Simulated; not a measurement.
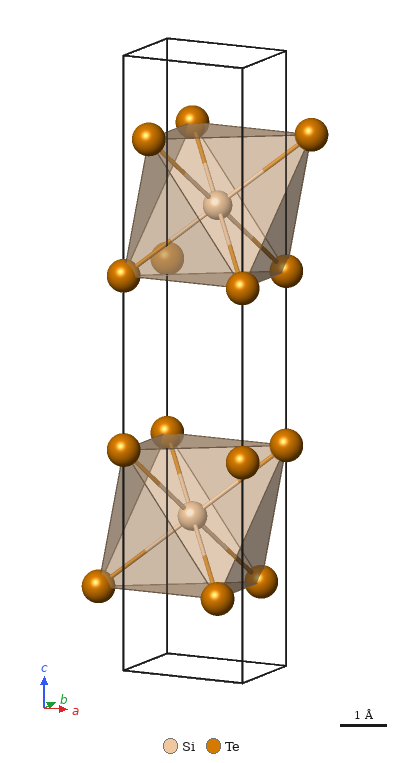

The structure above is drawn in polyhedral style and viewed slightly off an axis. The edges of the conventional unit cell are marked. Some atoms of the next cells are drawn as well. Cell: a = 3.74 Å, b = 3.74 Å, c = 13.73 Å, α = 90.00°, β = 90.00°, γ = 120.00°.

Starting structure: a structure type filled with these elements by a generator (whether the compound takes this form wasn't checked). Earlier steps of the study, as a rule a relaxation of our own, may have changed the cell and positions, so they can lie some per cent off the listed ones. An electronic-structure calculation with the program was run on it.

> What can be read from this drawing?

Chemical formula SiTe$_{2}$. It is primitive hexagonal, space group P-3m1 (No. 164). Cell content 2 Si, 4 Te; Z = 2. The polyhedra are SiTe6 octahedra; they share edges. About every Si there are six Te in an octahedral arrangement at about 2.7 Å. About every Te there are three Si in a trigonal pyramidal arrangement at about 2.7 Å. The bonds build SiTe2 layers parallel to (001).

All computed values are from DFT PBEsol, scalar-relativistic, plane waves, PAW. Settings: 420 eV cutoff, k-points on a 12×12×4 grid, Gaussian smearing of 0.1 eV, no spin polarisation.

> Predict the gap.

A metal: bands cross the Fermi level.

> State the Bader charges by element.

Si +0.61 e; Te -0.31 e.

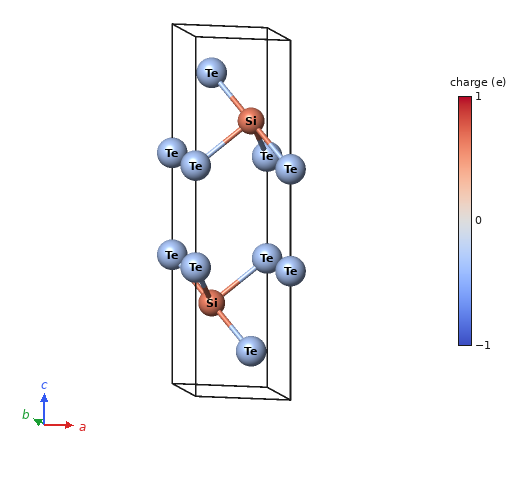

The atoms coloured by those charges. The run's cell of 6 atoms is drawn.

> Has the structure come to rest?

No. The largest force is 0.12 eV/Å, on Te. The pressure is 0.0 GPa, close to zero.

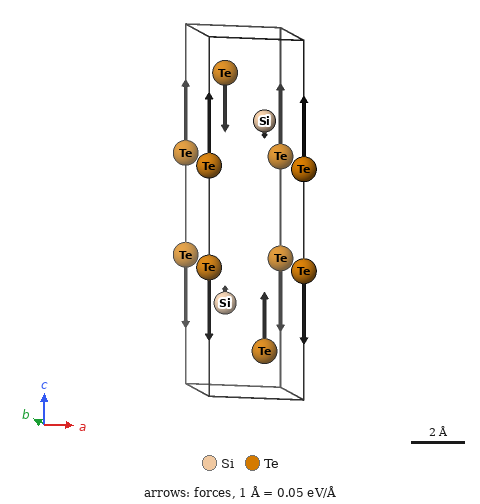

The forces as arrows. The run's cell of 6 atoms is drawn.

Timing: the PBEsol single point behind this (6 atoms in its input) needed 4.5 min of wall time on one thread of Intel Xeon at 2.5 GHz (Skylake/Cascade Lake), with a peak memory of 0.91 GiB. Launch command: `dft run input.yaml --threads 1 --pin off --max-ram 2560MiB --backend cpu --events-out ev --progress --plain --runs-dir out`. The host was shared, and the program was a development build.
